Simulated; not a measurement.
Geometry relaxation of H2

H2, computed with RKS PBE0-D4/def2-TZVP.

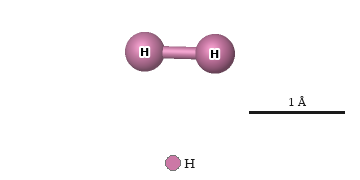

Fig. 1: The starting structure (ball-and-stick view, seen at a tilt).

### Key numbers

| quantity | value |
| --- | --- |
| outcome | converged |
| total energy | −31.7903 eV |
| mean-field energy | −31.7887 eV |
| dispersion energy | −0.0016 eV |
| SCF solution under orbital rotations | stable |
| largest force (length of the vector) at the end | 0.002 eV/Å |
| dipole moment | 0.00 D |
| hardware | 8 threads of Arm Neoverse V2, 108 GiB of memory available, shared host |
| peak memory | 0.61 GiB |

### Input
```yaml
crystal:
  periodic: [false, false, false]
  atoms:
    - {symbol: H, position_ang: [2.141808, -2.370404, -0.436164]}
    - {symbol: H, position_ang: [2.087421, -1.929210, 0.165531]}
basis:
  gaussian: {orbitals: def2-TZVP}
hamiltonian: {xc: pbe0, dispersion: d4}
relax: {f_tol: 0.005, max_steps: 200}
```

Run as:
```bash
dft run in.yaml --threads 8 --pin off --events-out ev --progress --plain --max-ram 19148MiB
```

### The program's output
```
Functional definition: PBE0
  name "PBE0"
  cite "Adamo & Barone, J. Chem. Phys. 110, 6158 (1999) doi:10.1063/1.478522"
  cite "Perdew, Burke & Ernzerhof, Phys. Rev. Lett. 77, 3865 (1996) doi:10.1103/PhysRevLett.77.3865"
  parent pbe
  parameter a = 0.25
  parameter kappa = 0.804
  parameter beta = 0.06672455060314922
  exchange = (1 - a)*pbe_x(kappa = kappa, mu = beta*pi^2/3) + a*exact_x
  correlation = pbe_c(beta = beta)
88 factors; their error is unknown
mean field evaluation 1: about -31.7048 eV, gradient 5.0e0 eV
mean field evaluation 2: about -31.7888 eV, gradient 7.3e-1 eV
mean field evaluation 4: about -31.7886 eV, gradient 6.0e-2 eV
mean field evaluation 8: about -31.7886 eV, gradient 1.7e-5 eV
mean field -31.78858167 eV, -1.1682088293 hartree, gradient 1.7e-5 eV, S^2 0.000000; 0 other end points of the search recorded, 0 dependent functions left out
the calculation of the forces begins
reference -31.78859755 eV, -1.1682094127 hartree; 1, 1 occupied and 11, 11 virtual orbitals, 88 factors
relax step   1: F+E_penalty+E_count = -31.79018889 eV  Δ(F+E_penalty+E_count) = +0.000e0 eV  max|allowed force component| = 5.712e-2 eV/Å  Δτ_max = 0.0000 Å  (15 SCF iters, accepted)
these checks for a lower state are left out or cut short: starts, cluster_reference, orbital_swaps, neighbouring_geometries, increment
88 factors; their error is unknown
mean field evaluation 16: about -31.7887 eV, gradient 8.1e-6 eV
mean field -31.78865271 eV, -1.1682114399 hartree, gradient 8.1e-6 eV, S^2 0.000000; 0 other end points of the search recorded, 0 dependent functions left out
the calculation of the forces begins
reference -31.78866857 eV, -1.1682120229 hartree; 1, 1 occupied and 11, 11 virtual orbitals, 88 factors
relax step   2: F+E_penalty+E_count = -31.79025926 eV  Δ(F+E_penalty+E_count) = -7.037e-5 eV  max|allowed force component| = 1.285e-3 eV/Å  Δτ_max = 0.0010 Å  (14 SCF iters, accepted)
88 factors; their error is unknown
mean field -31.78865271 eV, -1.1682114399 hartree, gradient 8.2e-6 eV, S^2 0.000000; 1 other end points of the search recorded, 0 dependent functions left out
the calculation of the forces begins
reference -31.78866857 eV, -1.1682120229 hartree; 1, 1 occupied and 11, 11 virtual orbitals, 88 factors
Total energy: -31.79027513 eV, -1.1682710626 hartree
Atom 0 at     2.141738    -2.369834    -0.435386 Å, force    -0.000116     0.000942     0.001285 eV/Å
Atom 1 at     2.087491    -1.929780     0.164753 Å, force     0.000116    -0.000942    -0.001285 eV/Å
Dipole moment:     0.000000    -0.000000    -0.000000 e Å
```

### Trajectory as extended XYZ (Å, eV, eV/Å), 2 frames, from step=1 to step=2
```
2
Properties=species:S:1:pos:R:3:forces:R:3 step=1 energy=-31.79019
H     2.1418   -2.3704   -0.4362   -0.0052   0.0419   0.0571
H     2.0874   -1.9292    0.1655    0.0052  -0.0419  -0.0571
2
Properties=species:S:1:pos:R:3:forces:R:3 step=2 energy=-31.79026
H     2.1417   -2.3698   -0.4354   -0.0001   0.0009   0.0013
H     2.0875   -1.9298    0.1648    0.0001  -0.0009  -0.0013
```

The PBE0-D4/def2-TZVP relaxation behind this (2 atoms in its input) needed 0.15 s (wall time) on 8 threads of Arm Neoverse V2. The machine was shared with other jobs. The program was a development build.
